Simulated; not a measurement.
## Collinear magnetic orders of AlNi3

Aim: find out whether AlNi3 carries moments, and which collinear order costs least.

Main program and level: unnamed code; PBEsol; plane-wave spin-polarised DFT, collinear, default PAW files, self-consistent single point.

### Step 1. The structure

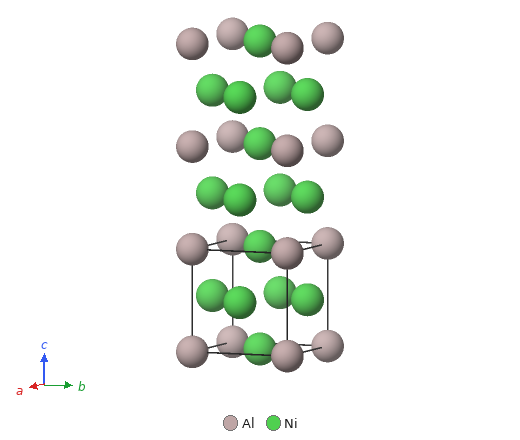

The cell as given, slightly off an axis (aluminium light grey, nickel green). 1×1×3 cells are drawn. Some periodic images of atoms are drawn too.

### Step 2. Run 1 (ferro +++)

The first start has every moment pointing the same way.

The input, input.yaml:

```yaml
crystal:
  lattice:
    - [3.5230547267, 0.0, 0.0]
    - [0.0, 3.5230547267, 0.0]
    - [0.0, 0.0, 3.5230547267]
  atoms:
    - { symbol: Al, position: [0.0, 0.0, 0.0] }
    - { symbol: Ni, position: [0.0, 0.5, 0.5], spin: 1.0 }
    - { symbol: Ni, position: [0.5, 0.0, 0.5], spin: 1.0 }
    - { symbol: Ni, position: [0.5, 0.5, 0.0], spin: 1.0 }
magnetization:
  spin_polarized: true
kpoints:
  mp_grid: { grid: [10, 10, 10] }
hamiltonian:
  xc: pbesol
scf:
  occupations: { method: fermi_dirac, width: 0.05 }
checkpoint:
  write: ground.run
  compress: false
  write_wavefunctions: false
  write_every: 100000
```

Started as:

```console
$ dft run input.yaml --threads 4 --pin off --max-ram 8192MiB --backend cpu --events-out ev --progress --plain --runs-dir out
```

Numbers of over 12 decimals in the logs are rounded to 6 here.

Log:

```text
Engine: dft, x86_64-unknown-linux-gnu
Pseudopotentials: kind: paw
Pseudopotential: Al, paw, valence charge 3, recommended cutoff 420 eV (normal), Al.paw
Pseudopotential: Ni, paw, valence charge 18, recommended cutoff 420 eV (normal), Ni.paw
Functional definition: PBEsol
  exchange = pbesol_x
  correlation = pbesol_c
Crystal: 4 atoms, lattice volume = 43.728 Å³
Basis set: ecut = 420 eV, 847 PW (Γ)
Bands: 36, of which v1, the nominal top of the filled ones, is band 29 counted from 1 (28 counted from 0)
Symmetry: 48 space group operations
Space group: Pm-3m (ITA 221), of the structure as read, at distance tolerance 3.5e-5 Å
Magnetic group: BNS 221.92 (UNI 1594), of the structure as read, at distance tolerance 3.5e-5 Å
k-points: 56 of 1000
Non-local potential: Al, projectors of the file, l = 0: 2, l = 1: 2, l = 2: 1
Non-local potential: Ni, projectors of the file, l = 0: 3, l = 1: 2, l = 2: 3, l = 3: 1
PAW form: soft (Blöchl's): semilocal exchange-correlation on the pseudo side does not see the compensation charge
PAW frozen core: Al, regenerated for the run's functional, and the local potential with it (the file was generated under x = pbe(κ = 0.804, μ = 0.219515), c = pbe(β = 0.066725))
PAW frozen core: Ni, regenerated for the run's functional, and the local potential with it (the file was generated under x = pbe(κ = 0.804, μ = 0.219515), c = pbe(β = 0.066725))
PAW one-centre angular grid: Al, 110 points (default); XC on 64 Gauss nodes
PAW one-centre angular grid: Ni, 590 points (default); XC on 64 Gauss nodes
Initial density: superposition of atomic densities (chi_scale 0.1, normalization cell)
Starting moments: Σ|m| = 3 μB on 3 of 4 sites
Initial wavefunctions: pseudopotential atomic-orbital guess
Functional: x = pbesol(κ = 0.804, μ = 0.123457), c = pbesol(β = 0.046)
SCF iter   1: F=—  HF=-17939.034124 eV  |F-HF|=—  |Δ(HF+E_count)|=         —  Δρ=1.22e-1 (↑1.22e-1 ↓4.06e-2)  dr2=3.08e0  dr2_m=2.06e0  M=0.969 μB ∫|m|=1.224 μB  β_m=0.30  ethr=3.10e-3  ⟨swp⟩=5.7  Hψ=14306  notcnv=0  defer=35
Mixer restart at iter 1: flushing history
preconditioner: auto → Kerker (q_TF=auto, 2.852 Å⁻¹)  [metal: Δε(μ)=0.010 eV  Ē_g=7.954 eV  σ=0.050 eV  W_gap=0.05  n_scr=18 (ndim 8)  ℏωp=32.3 eV  f_vac=0.000  D(μ)=2.99/eV (n_scr^D=26)]
spin=Collinear: Kerker preconditioning applied to the charge; magnetization (m = ρ↑ − ρ↓) channel mixes plain (no charge-response kernel on spin).
SCF iter   2: F=—  HF=-17937.932152 eV  |F-HF|=—  |Δ(HF+E_count)|=    1.10e0  Δρ=6.35e-2 (↑3.96e-2 ↓6.35e-2)  dr2=3.64e-1  dr2_m=9.75e-1  M=1.015 μB ∫|m|=1.214 μB  β_m=0.37  ethr=3.10e-3  ⟨swp⟩=2.0  Hψ=7036  notcnv=0  defer=164
SCF iter   3: F=—  HF=-17939.454697 eV  |F-HF|=—  |Δ(HF+E_count)|=    1.52e0  Δρ=4.84e-2 (↑2.46e-2 ↓4.84e-2)  dr2=3.81e-1  dr2_m=4.93e-1  M=0.930 μB ∫|m|=1.128 μB  β_m=0.43  ethr=6.39e-4  ⟨swp⟩=2.1  Hψ=6518  notcnv=0  defer=166
SCF iter   4: F=—  HF=-17941.001338 eV  |F-HF|=—  |Δ(HF+E_count)|=    1.55e0  Δρ=3.36e-2 (↑7.06e-3 ↓3.36e-2)  dr2=4.62e-1  dr2_m=1.31e-1  M=0.741 μB ∫|m|=0.931 μB  β_m=0.74  ethr=6.39e-4  ⟨swp⟩=2.9  Hψ=6787  notcnv=0  defer=174
SCF iter   5: F=—  HF=-17941.145778 eV  |F-HF|=—  |Δ(HF+E_count)|=   1.44e-1  Δρ=2.25e-2 (↑9.12e-3 ↓2.25e-2)  dr2=2.13e-1  dr2_m=2.18e-2  M=0.591 μB ∫|m|=0.728 μB  β_m=0.87  ethr=6.39e-4  ⟨swp⟩=3.1  Hψ=7948  notcnv=0  defer=179
SCF iter   6: F=—  HF=-17941.246184 eV  |F-HF|=—  |Δ(HF+E_count)|=   1.00e-1  Δρ=4.50e-3 (↑2.81e-3 ↓4.50e-3)  dr2=1.08e-2  dr2_m=4.09e-4  M=0.646 μB ∫|m|=0.794 μB  β_m=0.94  ethr=3.74e-4  ⟨swp⟩=2.4  Hψ=6729  notcnv=0  defer=192
SCF iter   7: F=—  HF=-17941.257391 eV  |F-HF|=—  |Δ(HF+E_count)|=   1.12e-2  Δρ=2.44e-3 (↑1.71e-3 ↓2.44e-3)  dr2=4.20e-3  dr2_m=6.01e-5  M=0.660 μB ∫|m|=0.812 μB  β_m=0.87  ethr=1.90e-5  ⟨swp⟩=2.0  Hψ=6195  notcnv=0  defer=192
SCF iter   8: F=—  HF=-17941.257873 eV  |F-HF|=—  |Δ(HF+E_count)|=   4.82e-4  Δρ=6.67e-4 (↑4.05e-4 ↓6.67e-4)  dr2=3.31e-4  dr2_m=7.68e-6  M=0.663 μB ∫|m|=0.817 μB  β_m=0.93  ethr=7.38e-6  ⟨swp⟩=2.0  Hψ=5706  notcnv=0  defer=192
SCF iter   9: F=—  HF=-17941.257904 eV  |F-HF|=—  |Δ(HF+E_count)|=   3.04e-5  Δρ=7.69e-5 (↑3.41e-5 ↓7.69e-5)  dr2=3.34e-6  dr2_m=2.41e-7  M=0.664 μB ∫|m|=0.819 μB  β_m=0.97  ethr=5.80e-7  ⟨swp⟩=2.0  Hψ=5459  notcnv=0  defer=192
SCF iter  10: F=—  HF=-17941.257903 eV  |F-HF|=—  |Δ(HF+E_count)|=   5.48e-7  Δρ=6.24e-5 (↑3.78e-5 ↓6.24e-5)  dr2=2.99e-6  dr2_m=6.36e-8  M=0.664 μB ∫|m|=0.819 μB  β_m=0.98  ethr=5.85e-9  ⟨swp⟩=2.0  Hψ=6718  notcnv=0  defer=192
SCF iter  11: F=—  HF=-17941.257903 eV  |F-HF|=—  |Δ(HF+E_count)|=   2.10e-7  Δρ=3.90e-5 (↑2.12e-5 ↓3.90e-5)  dr2=1.09e-6  dr2_m=3.39e-8  M=0.664 μB ∫|m|=0.819 μB  β_m=0.99  ethr=5.25e-9  ⟨swp⟩=1.0  Hψ=4032  notcnv=0  defer=192
SCF iter  12: F=—  HF=-17941.257903 eV  |F-HF|=—  |Δ(HF+E_count)|=   1.00e-7  Δρ=2.54e-6 (↑8.27e-7 ↓2.54e-6)  dr2=3.27e-9  dr2_m=3.54e-10  M=0.664 μB ∫|m|=0.819 μB  β_m=0.87  ethr=1.92e-9  ⟨swp⟩=2.1  Hψ=5259  notcnv=0  defer=192
SCF iter  13: F=-17941.257903 eV  HF=-17941.257903 eV  |F-HF|=9.82e-11  |Δ(HF+E_count)|=  4.66e-10  Δρ=4.27e-7 (↑4.27e-7 ↓2.31e-7)  dr2=1.32e-10  dr2_m=5.08e-12  M=0.664 μB ∫|m|=0.819 μB  ethr=5.73e-12  ⟨swp⟩=1.5  Hψ=11358  notcnv=0
SCF 1 converged in 13 iterations: F = -17941.257903 eV  dr2 = 1.32e-10
  greatest PAW one-centre occupation: 1.001 electrons in one spin orbital (limit 2), on the Ni atom at site 1 (counted from 0), in its partial waves of l = 1
SCF converged after 13 iterations
Magnetization: 0.6643 μB (28.8321 up, 28.1679 down)
Absolute magnetization: 0.8193 μB (∫|ρ↑−ρ↓|, with the PAW one-centre terms)
Spin contamination: 0.0092 ħ² per cell (⟨S²⟩ above its minimum at these occupations)
Per-site moments (μB) at R_I (Å): [(-0.014565, 1.027610), (0.244421, 1.027610), (0.244421, 1.027610), (0.244421, 1.027610)]
Free energy (F): -17941.257903 eV
Harris-Foulkes:  -17941.257903 eV  (|F-HF|=9.82e-11)
Internal energy: -17941.228173 eV  (E = F + TS)
E sigma→0 (E₀):  -17941.243038 eV
Entropy (-TS):   -0.029730 eV (-7.433 meV/atom)
Fermi energy:    16.302397 eV
--- Per-component energies (eV) ---
  E_band       = -905.584960
  E_kinetic    = 879.910650
  E_local      = -11865.191213  (includes V_loc(G=0)·N_el)
  E_nonlocal   = 1919.622512
  E_hartree    = 5049.207965
  E_xc         = -296.241843
  E_vxc        = -361.599604  (∫ρ·V_xc dr)
  E_paw        = -5240.969331  (= ΣΔE_a)
  E_vpaw       = -1576.746392  (= ΣTr[D̂ρ^β])
  E_aug_tail   = 0.001624  (compensation charges beyond the density's cutoff)
  E_ewald      = -8388.179542
  E_core_change = 0.611006  (= ΣΔE_core)
  E_smearing   = -0.029730  (= −TS)
  E_closure    = 0.000000  (closes the sum)
  Σ components = -17941.257903   (vs F -17941.257903, Δ=0.00e0)
```

Wall time 2.2 s (4 threads of Intel Xeon 6975P-C (Granite Rapids), shared host); peak memory 0.53 GiB.

Reading the cycles: dr2 is the Hartree energy of the density residual (eV), the measure of convergence; HF is the Harris–Foulkes estimate of the energy, which meets the free energy F at convergence.

Site moment by atom:

| atom | site moment (μB) |
| --- | --- |
| Al1 | -0.015 |
| Ni2 | 0.244 |
| Ni3 | 0.244 |
| Ni4 | 0.244 |

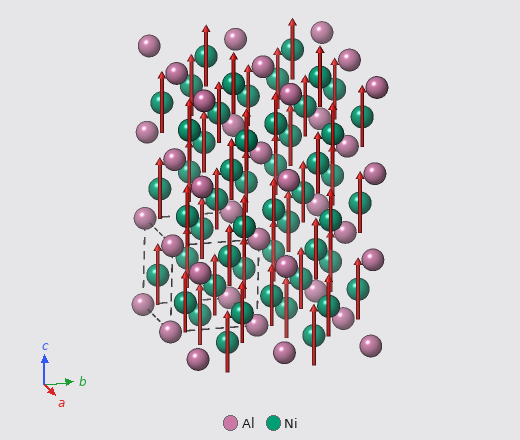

Site moment as arrows, the longest 0.244 μB. Up and down stand for the sign. Arrows give size and sign along the axis of quantisation, drawn up and down the page. 2×2×3 cells are drawn. Some periodic images of atoms are drawn too.

The run ends ferromagnetic, with moments up to 0.244 μB.

### Step 3. Run 2 (antiferro q=(0,1/2,1/2) +−+−+−)

Wavevectors q are in fractions of the reciprocal vectors of the first cell as typed.

Now an order with opposed moments, at the same cutoff and smearing.

The cell is doubled to 8 atoms to hold this order.

input.yaml, the sections that differ from step 2:

```yaml
crystal:
  lattice:
    - [3.5230547267, 0.0, 0.0]
    - [0.0, 7.0461094534, 0.0]
    - [0.0, 3.5230547267, 3.5230547267]
  atoms:
    - { symbol: Al, position: [0.0, 0.0, 0.0] }
    - { symbol: Al, position: [0.0, 0.5, 0.0] }
    - { symbol: Ni, position: [0.0, 0.0, 0.5], spin: 1.0 }
    - { symbol: Ni, position: [0.0, 0.5, 0.5], spin: -1.0 }
    - { symbol: Ni, position: [0.5, 0.75, 0.5], spin: 1.0 }
    - { symbol: Ni, position: [0.5, 0.25, 0.5], spin: -1.0 }
    - { symbol: Ni, position: [0.5, 0.25, 0.0], spin: 1.0 }
    - { symbol: Ni, position: [0.5, 0.75, 0.0], spin: -1.0 }
kpoints:
  mp_grid: { grid: [10, 5, 10] }
# magnetization, hamiltonian, scf, checkpoint: as in step 2
```

Log:

```text
[...]
Crystal: 8 atoms, lattice volume = 87.456 Å³
Basis set: ecut = 420 eV, 1719 PW (Γ)
Bands: 72, of which v1, the nominal top of the filled ones, is band 57 counted from 1 (56 counted from 0)
Symmetry: 4 space group operations
[...]
k-points: 108 of 500 (time reversal used)
[...]
Starting moments: Σ|m| = 6 μB on 6 of 8 sites
Starting magnetic order: antiferromagnet; a translation exchanges its spin sublattices: spin-degenerate at every k-point
[...]
SCF iter   1: F=—  HF=-35878.343831 eV  |F-HF|=—  |Δ(HF+E_count)|=         —  Δρ=1.12e-1 (↑1.12e-1 ↓1.12e-1)  dr2=6.31e0  dr2_m=7.45e0  M=0.000 μB ∫|m|=1.246 μB  β_m=0.30  ethr=3.10e-3  ⟨swp⟩=5.3  Hψ=27789  notcnv=0  defer=127
[...]
SCF iter  14: F=-35882.503072 eV  HF=-35882.503072 eV  |F-HF|=1.33e-9  |Δ(HF+E_count)|=   3.29e-9  Δρ=8.43e-7 (↑8.43e-7 ↓8.43e-7)  dr2=1.64e-9  dr2_m=4.84e-12  M=0.000 μB ∫|m|=0.000 μB  ethr=1.47e-11  ⟨swp⟩=1.9  Hψ=19451  notcnv=0
SCF 1 converged in 14 iterations: F = -35882.503072 eV  dr2 = 1.64e-9
[...]
Starting moments: Σ|m| = 6 μB on 6 of 8 sites; this step starts from the density that it was given
[...]
the translation (0, 0.5, 0) carries every atom to within crystal.symmetry.tolerance of an atom of its element with the starting moment reversed, but both spin channels are solved: the run starts from a saved state that isn't shown to keep it, or this solve from the single point that its walk made first
iter 1 solved again at ethr=1.44e-12 eV; its pass at ethr=8.77e-7 eV (dr2=1.64e-9 eV) is discarded
[...]
SCF iter   7: F=-35882.515727 eV  HF=-35882.515727 eV  |F-HF|=4.95e-10  |Δ(HF+E_count)|=  1.46e-11  Δρ=6.24e-7 (↑1.87e-7 ↓6.24e-7)  dr2=2.49e-10  dr2_m=4.17e-11  M=1.329 μB ∫|m|=1.638 μB  ethr=1.00e-12  ⟨swp⟩=1.4  Hψ=45137  notcnv=0
SCF 2 converged in 7 iterations: F = -35882.515727 eV  dr2 = 2.49e-10
[...]
SCF iter   2: F=-35882.515727 eV  HF=-35882.515727 eV  |F-HF|=1.46e-10  |Δ(HF+E_count)|=  9.46e-11  Δρ=4.08e-7 (↑4.08e-7 ↓2.77e-7)  dr2=2.65e-10  dr2_m=2.21e-11  M=1.329 μB ∫|m|=1.638 μB  ethr=1.00e-12  ⟨swp⟩=4.4  Hψ=40312  notcnv=0
SCF 3 converged in 2 iterations: F = -35882.515727 eV  dr2 = 2.65e-10
[...]
WARN: the starting moments were not kept: 3 of 6 ended reversed and 3 kept their direction, counting a site from 0.1 of the cell's largest site moment. The largest reversed, site 5 (counted from 0, in the order of the report's site_moments_mub), started with -1.0 μB and closes at +2.4e-1 μB in its sphere. The starting moments cancel, and the net magnetisation is 1.4e0 μB in size, over 0.1 of its absolute magnetisatio [...]
SCF converged after 2 iterations
Magnetization: 1.3286 μB (57.6643 up, 56.3357 down)
Absolute magnetization: 1.6388 μB (∫|ρ↑−ρ↓|, with the PAW one-centre terms)
[...]
Per-site moments (μB) at R_I (Å): [(-0.014564, 1.027610), (-0.014564, 1.027610), (0.244418, 1.027610), (0.244417, 1.027610), (0.244417, 1.027610), (0.244417, 1.027610), (0.244417, 1.027610), (0.244417, 1.027610)]
Free energy (F): -35882.515727 eV
[...]
Internal energy: -35882.456266 eV  (E = F + TS)
E sigma→0 (E₀):  -35882.485997 eV
Entropy (-TS):   -0.059461 eV (-7.433 meV/atom)
Fermi energy:    16.302412 eV
[...]
--- Band table (eV; the first three rows and the last of 216) ---
  k-point 0 ↑: bands = [... 53 lower, 16.0693, 16.2676, 16.2676, 16.2676, 17.1230, 17.1230, 17.1230, 17.2063, ... 11 higher]
  k-point 1 ↑: bands = [... 53 lower, 15.9695, 15.9695, 16.0222, 16.2677, 16.6416, 17.4279, 17.4402, 17.5824, ... 11 higher]
  k-point 2 ↑: bands = [... 53 lower, 15.7032, 15.7497, 15.8631, 15.8931, 16.2680, 18.1476, 18.1868, 18.4383, ... 11 higher]
  k-point 107 ↓: bands = [... 53 lower, 15.5343, 15.8504, 15.8504, 16.2712, 16.2712, 18.0449, 18.0449, 18.2398, ... 11 higher]
```

The job ended after 2.1 min (4 threads; peak memory 4.4 GiB; 7.9 min of CPU time).

Site moment by atom:

| atom | site moment (μB) |
| --- | --- |
| Al1 | -0.015 |
| Al2 | -0.015 |
| Ni3 | 0.244 |
| Ni4 | 0.244 |
| Ni5 | 0.244 |
| Ni6 | 0.244 |
| Ni7 | 0.244 |
| Ni8 | 0.244 |

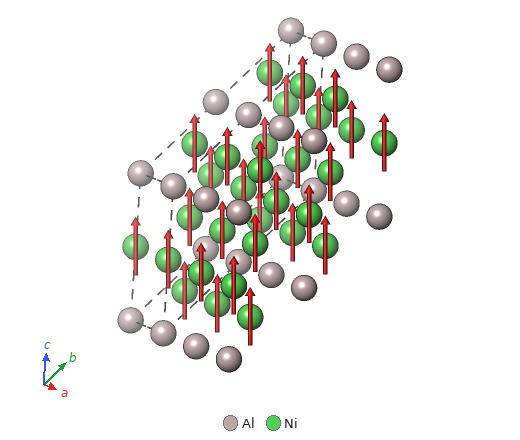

Site moment as arrows, the longest 0.244 μB. Up and down stand for the sign. Arrows give size and sign along the axis of quantisation, drawn up and down the page. 3×1×1 cells are drawn. Some periodic images of atoms are drawn too.

The run ends ferromagnetic, with moments up to 0.244 μB; some typed moments turned over.

### Step 4. Run 3 (antiferro q=(0,0,1/2) +−+−+−)

A self-consistent run from these starting moments shows which magnetic state they lead to.

The cell is doubled to 8 atoms to hold this order.

This run holds the same structure in another cell (b 7.046 → 3.523 Å, c 4.982 → 7.046 Å, α 45.0 → 90.0°).

input.yaml, the sections that differ from step 3:

```yaml
crystal:
  lattice:
    - [3.5230547267, 0.0, 0.0]
    - [0.0, 3.5230547267, 0.0]
    - [0.0, 0.0, 7.0461094534]
  atoms:
    - { symbol: Al, position: [0.0, 0.0, 0.0] }
    - { symbol: Al, position: [0.0, 0.0, 0.5] }
    - { symbol: Ni, position: [0.0, 0.5, 0.25], spin: 1.0 }
    - { symbol: Ni, position: [0.0, 0.5, 0.75], spin: -1.0 }
    - { symbol: Ni, position: [0.5, 0.0, 0.25], spin: 1.0 }
    - { symbol: Ni, position: [0.5, 0.0, 0.75], spin: -1.0 }
    - { symbol: Ni, position: [0.5, 0.5, 0.0], spin: 1.0 }
    - { symbol: Ni, position: [0.5, 0.5, 0.5], spin: -1.0 }
kpoints:
  mp_grid: { grid: [10, 10, 5] }
# magnetization, hamiltonian, scf, checkpoint: as in step 3
```

Log:

```text
[...]
Crystal: 8 atoms, lattice volume = 87.456 Å³
Basis set: ecut = 420 eV, 1699 PW (Γ)
Bands: 72, of which v1, the nominal top of the filled ones, is band 57 counted from 1 (56 counted from 0)
Symmetry: 8 space group operations
[...]
k-points: 63 of 500 (time reversal used)
[...]
Starting moments: Σ|m| = 6 μB on 6 of 8 sites
[...]
k-point 0 ↑: bands = [... 53 lower, 16.6517, 16.6517, 16.6517, 16.6530, 17.0991, 17.0991, 17.0991, 21.9720, ... 11 higher]
  k-point 1 ↑: bands = [... 53 lower, 16.2749, 16.2828, 16.6505, 16.6518, 16.6529, 17.6436, 17.6436, 20.7009, ... 11 higher]
  k-point 2 ↑: bands = [... 53 lower, 15.9653, 16.0218, 16.1469, 16.6521, 16.6525, 18.5133, 18.5133, 19.5385, ... 11 higher]
  k-point 62 ↓: bands = [... 53 lower, 15.5058, 15.5312, 15.6310, 15.6899, 15.8966, 16.6094, 16.6094, 16.9528, ... 11 higher]
[key lines of the parts left out:]
SCF converged after 2 iterations
Magnetization: -1.3286 μB (56.3357 up, 57.6643 down)
Free energy (F): -35882.515806 eV
Fermi energy:    16.302390 eV
```

The job ended after 71 s (4 threads; peak memory 2.8 GiB).

Site moment by atom:

| atom | site moment (μB) |
| --- | --- |
| Al1 | 0.015 |
| Al2 | 0.015 |
| Ni3 | -0.244 |
| Ni4 | -0.244 |
| Ni5 | -0.244 |
| Ni6 | -0.244 |
| Ni7 | -0.244 |
| Ni8 | -0.244 |

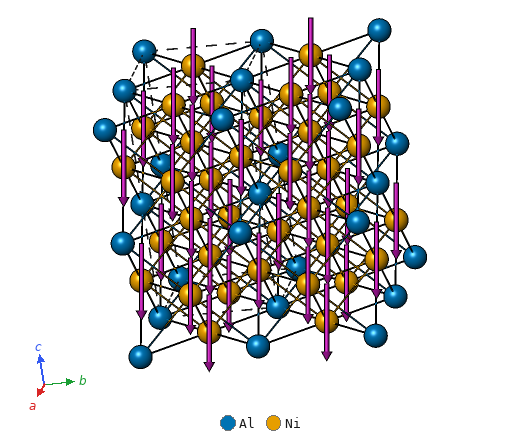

Site moment as arrows, the longest 0.244 μB. Up and down stand for the sign. Arrows give size and sign along the axis of quantisation, drawn up and down the page. 2×2×1 cells are drawn. Some periodic images of atoms are drawn too.

The run ends ferromagnetic, with moments up to 0.244 μB; some typed moments turned over.

[end of part 1 of 2]

[Logs and program files are shortened in this print: banners, set-up blocks, solver, clock and traceback lines can be left out without a mark of their own.]

[Logs are printed without paths, hosts, clocks, repeated set-up lines and the standing remarks that a program may print on its own settings, such as how far it seeks lower states.]

[Hosts, paths, dates, database ids (printed as entryN), source tags and the programs' standing remarks are cut or masked in the printed files.]

[Where a cell is said to come from a database of computed structures, the database is the Materials Project.]
